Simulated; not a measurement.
# Atomic motion in the optical modes of WP

WP (space group Pnma, No. 62). The arrows show how the atoms move in one of the vibrations at the zone centre; half a period later all arrows turn round. Modes computed with PBEsol by linear response (a plane-wave cutoff of 420 eV and 6 × 12 × 6 k-points), at the computed lattice constants.

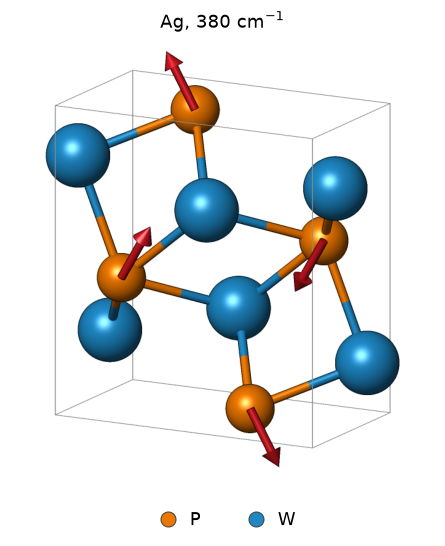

The Ag mode at 380 cm⁻¹: P has 97 % of the kinetic energy.

Cost of the run (DFPT phonons, PBEsol, PW, 8 atoms, k-mesh 6×12×6, cutoff 420 eV): 7.5 s of wall time on 1 × NVIDIA GB200 with 16 threads of Arm Neoverse V2, shared host.
